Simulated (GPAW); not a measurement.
# Cl K edge of AgCl (Pm-3m): cell size and cost

How large a supercell does the Cl K edge of AgCl (Pm-3m) need, and what does it cost? The absorber has 8 Ag at 2.97 Å (cubic, site symmetry m-3m).

The runs were made apart and are set side by side; the one with the holes farthest apart serves as the reference. All curves get a further Gaussian of 1.5 eV full width, so that line shapes and meshes matter less.

**1. Cost and result by level**

| run | hole distance (Å) | k mesh | core time | raw zero (eV) | zero less the added terms (eV) | r.m.s. from the reference after the best shift (%) |
| --- | --- | --- | --- | --- | --- | --- |
| GPAW LDA, 8 atoms | 5.9 | 6×6×6 | 6.5 min | 2825.1 | 2807.3 | 12 |
| GPAW LDA, 16 atoms | 6.9 | 5×5×5 | 27 min | 2824.8 | 2807.0 | - |

Times are from shared hosts. The zero: total-energy differences, less 17.8 eV, the free-atom term for the hole's spin; LDA puts this hole about 10 eV below PBE, itself good to a few eV.

```tsv
E (eV)	GPAW LDA, 8 atoms	GPAW LDA, 16 atoms
-2.0	0.01	0.00
-0.5	0.42	0.27
1.0	1.05	1.41
2.5	0.71	0.57
4.0	1.47	1.03
5.5	0.94	1.17
7.0	0.82	0.95
8.5	0.91	0.95
10.0	0.78	0.76
11.5	0.81	0.74
13.0	0.65	0.71
14.5	0.63	0.66
16.0	1.06	0.97
17.5	1.52	1.42
19.0	1.52	1.55
20.5	1.37	1.43
22.0	1.36	1.37
23.5	1.20	1.24
25.0	0.95	1.00
26.5	0.86	0.88
28.0	0.90	0.89
29.5	0.96	0.93
31.0	0.99	0.99
```

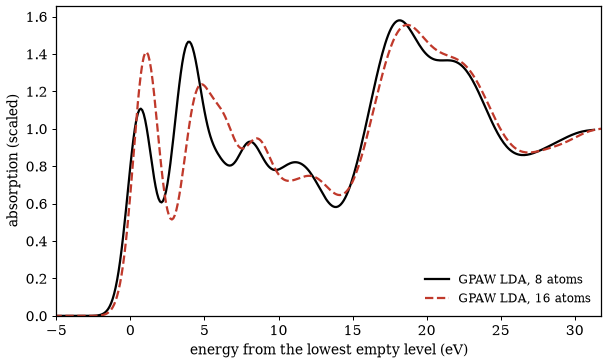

The spectra after the common broadening.

**2. Reading**

The smallest cell differs from the reference by 12 % r.m.s. after a shift of 0.4 eV at 0.24 of its cost, so it gives the main features but not their heights. Its highest intensity below 16 eV lies at 4.0 eV against 1.1 eV. Whether the reference itself is converged wasn't tested.

 Lifetime broadening is put in by hand, and intensities beyond about 20 eV depend on it. No gap over 0.35 eV is found on the unit cell's mesh (right for a metal, a fault of the functional for a small-gap or correlated insulator) in AgCl (Pm-3m) and AgCl (Pm-3m). Some cells keep the holes under 6.5 Å apart, so shapes are probably not fully converged. The structures are entries of the Materials Project (computed), used as given.

Wall times in the study that this comes from, which may hold more runs than are used here (GPAW, LDA, AgCl, cutoff 430 eV), on shared hosts:

| run | atoms | k-mesh | spectrum's k-mesh | empty bands | core hole | hardware | wall time |
| --- | --- | --- | --- | --- | --- | --- | --- |
| SCF | 2 | 7×7×7 | – | – | – | 4 MPI ranks of Arm Neoverse V2 | 3.2 s |
| SCF | 16 | 4×4×4 | – | – | – | 4 MPI ranks of Arm Neoverse V2 | 74 s |
| core-level spectrum | 16 | 4×4×4 | 5×5×5 | 195 | XCH | 4 MPI ranks of Arm Neoverse V2 | 6.8 min |
| SCF | 2 | 7×7×7 | – | – | – | 2 MPI ranks of Arm Neoverse V2 | 3.9 s |
| SCF | 8 | 5×5×5 | – | – | – | 2 MPI ranks of Arm Neoverse V2 | 35 s |
| core-level spectrum | 8 | 5×5×5 | 6×6×6 | 99 | XCH | 2 MPI ranks of Arm Neoverse V2 | 3.3 min |
| SCF | 4 | 7×7×7 | – | – | – | 2 MPI ranks of Arm Neoverse V2 | 9.4 s |

[Logs are printed without paths, hosts, clocks, repeated set-up lines and the standing remarks that a program may print on its own settings, such as how far it seeks lower states.]

[Hosts, paths, dates, database ids (printed as entryN), source tags and the programs' standing remarks are cut or masked in the printed files.]
